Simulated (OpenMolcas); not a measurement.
# Re²⁺ among point charges: CASSCF and CASPT2 levels and susceptibility

How does a field of 6 point charges split the states of Re²⁺, and what χT follows?

Program: OpenMolcas 26.06. Level of theory: state-averaged CASSCF and CASPT2, spin-orbit coupling by RASSI with atomic mean-field integrals. These are calculated values, not measurements, unless marked.

### 1 The system

```
Species                           : Re²⁺ (rhenium, Z = 75, 73 electrons)
Basis                             : ANO-RCC-VDZP [7s6p4d2f1g], 68 functions
Scalar Hamiltonian                : DKH2, point nucleus
Inactive shells                   : 1s 2s 2p 3s 3p 3d 4s 4p 4d 4f 5s 5p
Active space                      : 5 electrons in 5 orbitals (5d)
Some configurations of this space : 5d5
Orbitals                          : optimised for each spin and parity, averaged over all roots
```

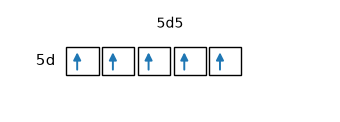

Occupation of the outer shells (arrows by Hund's rule).

The ion sits among 6 point charges of -1 e arranged as an octahedron (Oh), 2.45 Å from the ion.

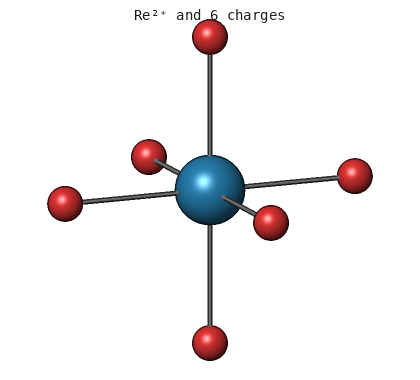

The ion and the point charges (red).

The work runs as a chain of OpenMolcas steps in one folder; each step below is one input file. Labels, J, g values, rates, χT and fits are worked out afterwards by a script from the matrices that RASSI stores. The input lists half of the charges; inversion (Group=XYZ) makes the rest.

### 2 One- and two-electron integrals

a.inp reads:

```
&GATEWAY
Coord
1

Re 0.0 0.0 0.0
Basis=ANO-RCC-VDZP
Group=XYZ
NoMove
AngMom=0.0 0.0 0.0
AMFI
XField
3 Angstrom 0
2.450000 0.000000 0.000000 -1.000000
0.000000 2.450000 0.000000 -1.000000
0.000000 0.000000 2.450000 -1.000000
&SEWARD
```

Command:

```bash
OMP_NUM_THREADS=1 MOLCAS_MEM=1689 MOLCAS_PROJECT=a pymolcas a.inp > a.log
```

The log of the run:

```text
Basis set label: RE.ANO-RCC...7S6P4D2F1G.

      Electronic valence basis set:
      ------------------
      Associated Effective Charge  75.000000 au
      Associated Actual Charge     75.000000 au
      Nuclear Model: Point charge

      Shell  nPrim  nBasis  Cartesian Spherical Contaminant
         s      24       7        X
         p      21       6        X
         d      15       4                 X
         f      11       2                 X
         g       4       1                 X
                  Relativistic Douglas-Kroll-Hess integrals:
                    - DKH order of Hamiltonian: 2
                    - DKH order of Properties : 0
                  Atomic mean-field integrals
```

### 3 CASSCF: sextets of even parity, 1 root

a.inp reads:

```
&RASSCF
FileOrb=start.orb
Symmetry=1
Spin=6
nActEl=5 0 0
Inactive=15 19
Ras2=5 0
CIRoot=1 1 1
SDav=1
CIMx=300
Iter=120 100
PrWF=0.3
OrbListing=Nothing
MaxOrb=0
>>> COPY $Project.JobIph JOB001
```

start.orb holds the contracted functions of the basis, ordered by shell, or the orbitals of the step before.

The log of the run, cut to the lines that bear on the results:

```text
[...]
      Number of active orbitals                  5
[...]
      Spin quantum number                      2.5
[...]
      Active orbitals                            5   0
[...]
      Number of CSFs                             1
      Number of root(s) required                 1
[...]
      Convergence after 10 iterations
[...]
      Natural orbitals and occupation numbers for root  1
      sym 1:   1.000000   1.000000   1.000000   1.000000   1.000000
::    RASSCF root number  1 Total energy: -16678.38290153
```

### 4 CASSCF: quartets of even parity, 24 roots

a.inp reads:

```
&RASSCF
FileOrb=start.orb
Symmetry=1
Spin=4
nActEl=5 0 0
Inactive=15 19
Ras2=5 0
CIRoot=24 24 1
SDav=24
CIMx=300
Iter=120 100
PrWF=0.3
OrbListing=Nothing
MaxOrb=0
>>> COPY $Project.JobIph JOB002
```

Command:

```bash
OMP_NUM_THREADS=1 MOLCAS_MEM=1689 MOLCAS_PROJECT=a pymolcas a.inp > a.log
```

The log of the run, cut to the lines that bear on the results:

```text
[...]
      Number of active orbitals                  5
[...]
      Spin quantum number                      1.5
[...]
      Active orbitals                            5   0
[...]
      Number of CSFs                            24
      Number of root(s) required                24
[...]
      Convergence after  8 iterations
[...]
      Natural orbitals and occupation numbers for root  1
      sym 1:   1.063690   1.015904   0.924767   1.807752   0.187887
      Natural orbitals and occupation numbers for root  2
      sym 1:   1.697113   1.183542   0.295777   1.009086   0.814482
      Natural orbitals and occupation numbers for root  3
      sym 1:   1.119880   1.753901   0.238575   1.015159   0.872485
::    RASSCF root number  1 Total energy: -16678.29421968
::    RASSCF root number  2 Total energy: -16678.29421968
::    RASSCF root number  3 Total energy: -16678.29421968
[...]
::    RASSCF root number 21 Total energy: -16678.21236583
::    RASSCF root number 22 Total energy: -16678.20707132
::    RASSCF root number 23 Total energy: -16678.20707132
::    RASSCF root number 24 Total energy: -16678.20707132
```

### 5 CASSCF: doublets of even parity, 75 roots

a.inp reads:

```
&RASSCF
FileOrb=start.orb
Symmetry=1
Spin=2
nActEl=5 0 0
Inactive=15 19
Ras2=5 0
CIRoot=75 75 1
SDav=75
CIMx=300
Iter=120 100
PrWF=0.3
OrbListing=Nothing
MaxOrb=0
>>> COPY $Project.JobIph JOB003
```

The log of the run, cut to the lines that bear on the results:

```text
[...]
      Number of active orbitals                  5
[...]
      Spin quantum number                      0.5
[...]
      Active orbitals                            5   0
[...]
      Number of CSFs                            75
      Number of root(s) required                75
[...]
      Convergence after  8 iterations
[...]
      Natural orbitals and occupation numbers for root  1
      sym 1:   1.820587   0.128400   1.805934   1.042476   0.202603
      Natural orbitals and occupation numbers for root  2
      sym 1:   1.804163   1.044215   0.203916   1.819557   0.128149
      Natural orbitals and occupation numbers for root  3
      sym 1:   1.775876   0.114367   1.087763   1.775135   0.246859
::    RASSCF root number  1 Total energy: -16678.25817863
::    RASSCF root number  2 Total energy: -16678.25817863
::    RASSCF root number  3 Total energy: -16678.25817863
[...]
::    RASSCF root number 27 Total energy: -16678.20716465
::    RASSCF root number 28 Total energy: -16678.20716465
::    RASSCF root number 29 Total energy: -16678.20592681
::    RASSCF root number 30 Total energy: -16678.20592681
```

### 6 State interaction with spin-orbit coupling

a.inp reads:

```
&RASSI
NrOfJobIphs=3 1 24 75
1
1 2 3 4 5 6 7 8 9 10 11 12 13 14 15 16 17 18 19 20 21 22 23 24
1 2 3 4 5 6 7 8 9 10 11 12 13 14 15 16 17 18 19 20 21 22 23 24 25 26 27
28 29 30 31 32 33 34 35 36 37 38 39 40 41 42 43 44 45 46 47 48 49 50 51
52 53 54 55 56 57 58 59 60 61 62 63 64 65 66 67 68 69 70 71 72 73 74 75
IphNames
JOB001
JOB002
JOB003
EJob
SpinOrbit
DIPRint=1.0
SOCoupling=1000.0
Subsets=2
Property=9
'ANGMOM' 1 'ANGMOM' 2 'ANGMOM' 3 'MLTPL  1' 1 'MLTPL  1' 2 'MLTPL  1' 3
'AMFI' 1 'AMFI' 2 'AMFI' 3
SOProperty=3
'ANGMOM' 1 'ANGMOM' 2 'ANGMOM' 3
```

The log of the run:

```text
SPIN-FREE ENERGIES:
  (Shifted by EMIN (a.u.) =     -16678.3829015270)

 SF State       Relative EMIN(au)   Rel lowest level(eV)    D:o, cm**(-1)      L_eff

     1             0.0000000000        0.0000000000              0.0000         0.0
     2             0.0886818518        2.4131561218          19463.4167         3.4
     3             0.0886818518        2.4131561218          19463.4167         3.4
     4             0.0886818518        2.4131561218          19463.4167         3.4
     5             0.0979236697        2.6646387982          21491.7613         3.9
     6             0.0979236697        2.6646387982          21491.7613         3.9
     7             0.0979236697        2.6646387982          21491.7613         3.9
     8             0.1010413712        2.7494757776          22176.0177         4.0
     9             0.1010413712        2.7494757776          22176.0177         4.0
    10             0.1013431608        2.7576878930          22242.2529         4.0
    11             0.1198397043        3.2610044821          26301.7749         2.1
    12             0.1198397043        3.2610044821          26301.7749         2.1
    13             0.1198397043        3.2610044821          26301.7749         2.1
    26             0.1247228940        3.3938828413          27373.5112         5.1
    27             0.1247228940        3.3938828413          27373.5112         5.1
    28             0.1247228940        3.3938828413          27373.5112         5.1
    14             0.1249650868        3.4004732450          27426.6664         2.0
    15             0.1249650868        3.4004732450          27426.6664         2.0
    17             0.1291175845        3.5134684630          28338.0343         2.2
    18             0.1291175845        3.5134684630          28338.0343         2.2
    16             0.1291175845        3.5134684630          28338.0343         2.2
    29             0.1340812065        3.6485354979          29427.4234         5.4
    30             0.1354946212        3.6869964724          29737.6320         5.7
    31             0.1354946212        3.6869964724          29737.6320         5.7
    32             0.1354946212        3.6869964724          29737.6320         5.7
    33             0.1379081557        3.7526720923          30267.3416         5.5
    34             0.1379081557        3.7526720923          30267.3416         5.5
    35             0.1379081557        3.7526720923          30267.3416         5.5
    36             0.1410741526        3.8388232561          30962.1976         5.8
    37             0.1410741526        3.8388232561          30962.1976         5.8
    38             0.1448324176        3.9410908569          31787.0415         6.0
    39             0.1539430141        4.1890028175          33786.5863         4.2
    40             0.1539430141        4.1890028175          33786.5863         4.2
    41             0.1539430141        4.1890028175          33786.5863         4.2
    42             0.1570648249        4.2739516157          34471.7445         3.3
    43             0.1570648249        4.2739516157          34471.7445         3.3
    44             0.1622653351        4.4154647076          35613.1246         3.7
    45             0.1622653351        4.4154647076          35613.1246         3.7
    46             0.1622653351        4.4154647076          35613.1246         3.7
    19             0.1682894230        4.5793884898          36935.2591         3.0
Eigenvalues of complex Hamiltonian:
   -----------------------------------
  (Shifted by EMIN (a.u.) =     -16678.3829015270)

 SO State       Relative EMIN(au)   Rel lowest level(eV)    D:o, cm**(-1)     J-value

     1            -0.0089191131        0.0000000000              0.0000         2.0
     2            -0.0089191131        0.0000000000              0.0000         2.0
     3            -0.0088048003        0.0031106088             25.0888         2.3
     4            -0.0088048003        0.0031106088             25.0888         1.5
     5            -0.0088048003        0.0031106088             25.0888         2.2
     6            -0.0088048003        0.0031106088             25.0888         1.7
     7             0.0633448795        1.9664034139          15860.1131         2.4
     8             0.0633448795        1.9664034139          15860.1131         2.4
     9             0.0741256489        2.2597630938          18226.2185         2.4
    10             0.0741256489        2.2597630935          18226.2185         2.6
    11             0.0741256489        2.2597630938          18226.2185         2.4
    12             0.0741256489        2.2597630935          18226.2185         2.6
    13             0.0790628263        2.3941105369          19309.8037         2.9
    14             0.0790628263        2.3941105368          19309.8037         2.9
    15             0.0790628263        2.3941105369          19309.8037         2.9
    16             0.0790628263        2.3941105368          19309.8037         2.9
    17             0.0832143057        2.5070780465          20220.9481         2.7
    18             0.0832143057        2.5070780465          20220.9481         2.7
    19             0.0833212187        2.5099872969          20244.4128         2.5
    20             0.0833212187        2.5099872969          20244.4128         2.5
    21             0.0857729109        2.5767012397          20782.4971         3.0
    22             0.0857729109        2.5767012396          20782.4971         3.0
    23             0.0857729109        2.5767012396          20782.4971         3.0
    24             0.0857729109        2.5767012397          20782.4971         3.0
    25             0.0890443186        2.6657207775          21500.4881         3.6
    26             0.0890443186        2.6657207775          21500.4881         3.6
    27             0.0890443186        2.6657207777          21500.4881         3.7
    28             0.0890443186        2.6657207777          21500.4881         3.7
    29             0.0910622575        2.7206316919          21943.3744         4.2
    30             0.0910622575        2.7206316919          21943.3744         4.2
    31             0.0912219690        2.7249776638          21978.4271         3.9
    32             0.0912219690        2.7249776638          21978.4271         3.9
    33             0.0925488133        2.7610829357          22269.6357         3.7
    34             0.0925488133        2.7610829357          22269.6357         3.7
    35             0.0925488132        2.7610829355          22269.6357         4.3
    36             0.0925488132        2.7610829355          22269.6357         4.3
    37             0.0944245204        2.8121235269          22681.3059         3.3
    38             0.0944245204        2.8121235269          22681.3059         3.3
    39             0.0954165174        2.8391171416          22899.0240         3.6
    40             0.0954165174        2.8391171416          22899.0240         3.6
    41             0.0954165174        2.8391171414          22899.0240         3.4
Weights of the five most important spin-orbit-free states for each spin-orbit state.

 SO State  Total energy (au)           Spin-free states, spin, and weights
 -------------------------------------------------------------------------------------------------------
    1        -0.008919       1 2.5  0.9167   17 1.5  0.0132   16 1.5  0.0132   18 1.5  0.0132    2 1.5  0.0120
    2        -0.008919       1 2.5  0.9167   18 1.5  0.0132   17 1.5  0.0132   16 1.5  0.0132    4 1.5  0.0120
    3        -0.008805       1 2.5  0.9207   16 1.5  0.0206    2 1.5  0.0166   17 1.5  0.0113    3 1.5  0.0098
    4        -0.008805       1 2.5  0.9207   18 1.5  0.0182   17 1.5  0.0151    4 1.5  0.0144    3 1.5  0.0129
    5        -0.008805       1 2.5  0.9207   17 1.5  0.0180   16 1.5  0.0170    2 1.5  0.0145    3 1.5  0.0123
    6        -0.008805       1 2.5  0.9207   18 1.5  0.0216    4 1.5  0.0168   17 1.5  0.0098   16 1.5  0.0093
    7         0.063345       4 1.5  0.1331    3 1.5  0.1331    2 1.5  0.1331   27 0.5  0.0553   26 0.5  0.0553
    8         0.063345       4 1.5  0.1331    3 1.5  0.1331    2 1.5  0.1331   27 0.5  0.0553   26 0.5  0.0553
    9         0.074126       4 1.5  0.2100    3 1.5  0.1942    2 1.5  0.1094   12 1.5  0.0810   42 0.5  0.0571
   10         0.074126       2 1.5  0.2330    3 1.5  0.1481    4 1.5  0.1324   11 1.5  0.0885   43 0.5  0.0571
   11         0.074126       4 1.5  0.2099    3 1.5  0.1943    2 1.5  0.1094   12 1.5  0.0810   42 0.5  0.0571
   12         0.074126       2 1.5  0.2330    3 1.5  0.1482    4 1.5  0.1324   11 1.5  0.0885   43 0.5  0.0571
```

These steps took 29 s in all on 1 thread of Arm Neoverse V1, shared host.

Spin-free states, with their symmetry labels:

| state | degeneracy | E (cm-1) | free-ion L (%) |
| --- | --- | --- | --- |
| 6A1 | 1 | 0 | S (100) |
| 4T1 | 3 | 19463 | G (71) |
| 4T2 | 3 | 21492 | G (95) |
| 4E | 2 | 22176 | G (100) |
| 4A1 | 1 | 22242 | G (100) |
| 4T2 | 3 | 26302 | D (91) |
| 2T2 | 3 | 27374 | I (54) |
| 4E | 2 | 27427 | D (100) |
| 4T1 | 3 | 28338 | P (71) |
| 2A2 | 1 | 29427 | I (75) |
| 2T1 | 3 | 29738 | I (80) |
| 2T2 | 3 | 30267 | I (79) |
| 2E | 2 | 30962 | I (89) |
| 2A1 | 1 | 31787 | I (100) |
| 2T2 | 3 | 33787 | D (41) |
| 2E | 2 | 34472 | D (69) |
| 2T1 | 3 | 35613 | F (59) |
| 4T1 | 3 | 36935 | F (97) |
| 2T2 | 3 | 37287 | G (40) |
| 4A2 | 1 | 37428 | F (100) |
| 2A2 | 1 | 38371 | F (76) |
| 2T1 | 3 | 38570 | H (74) |
| 4T2 | 3 | 38590 | F (89) |
| 2E | 2 | 38841 | G (66) |

With spin-orbit coupling:

```csv
E (cm-1),Degeneracy,Label,2S+1,g
0.0,2,Γ7,6,3.28 3.28 3.28
25.1,4,Γ8,6,
15860,2,Γ7,4,2.13 2.13 2.13
18226,4,Γ8,4,
19310,4,Γ8,4,
20221,2,Γ7,4,2.29 2.29 2.29
20244,2,Γ6,4,1.36 1.36 1.36
20782,4,Γ8,4,
21500,4,Γ8,4,
21943,2,Γ6,4,3.62 3.62 3.62
21978,2,Γ7,4,2.86 2.86 2.86
22270,4,Γ8,4,
22681,2,Γ6,4,0.48 0.48 0.48
22899,4,Γ8,4,
23887,4,Γ8,4,
24825,4,Γ8,4,
25217,2,Γ7,4,2.05 2.05 2.05
26006,2,Γ6,4,2.99 2.99 2.99
27067,4,Γ8,4,
27276,2,Γ6,4,1.20 1.20 1.20
27684,2,Γ7,2,2.63 2.63 2.63
28010,2,Γ7,4,3.33 3.33 3.33
28900,4,Γ8,2,
29421,4,Γ8,4,
```

The table of states holds 24 of 43 computed; the rest, higher up, is left out. Principal g values are given for doublets only; a zero marks a field direction without first-order Zeeman splitting.

Powder χT (cm³ K/mol): 1.36 at 2 K, 1.90 at 5 K, 2.74 at 10 K, 3.65 at 20 K, 4.13 at 50 K, 4.21 at 100 K, 4.22 at 150 K, 4.23 at 200 K, 4.23 at 250 K, 4.23 at 300 K.

A ligand-field fit to the states below 45000 cm-1 gives 10Dq = 4518 cm-1, B = 731 cm-1 and C = 2950 cm-1 (C/B = 4.03), with a deviation of 88 cm-1.

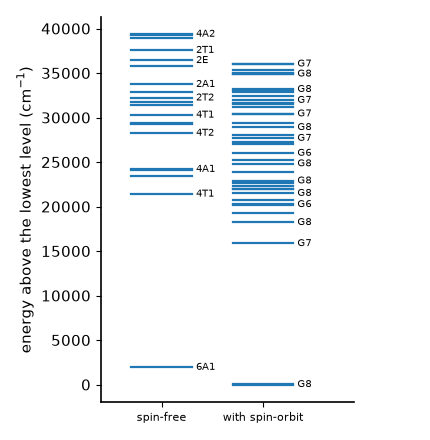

The states in the field without (left) and with (right) spin-orbit coupling.

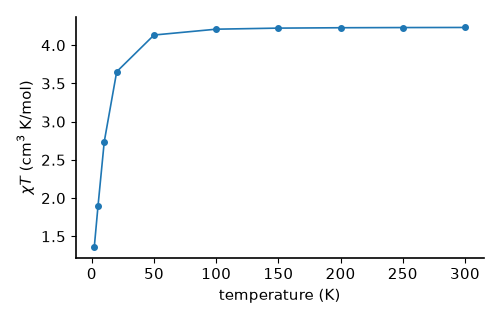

χT against temperature.

(Part 1 of 2 ends here.)
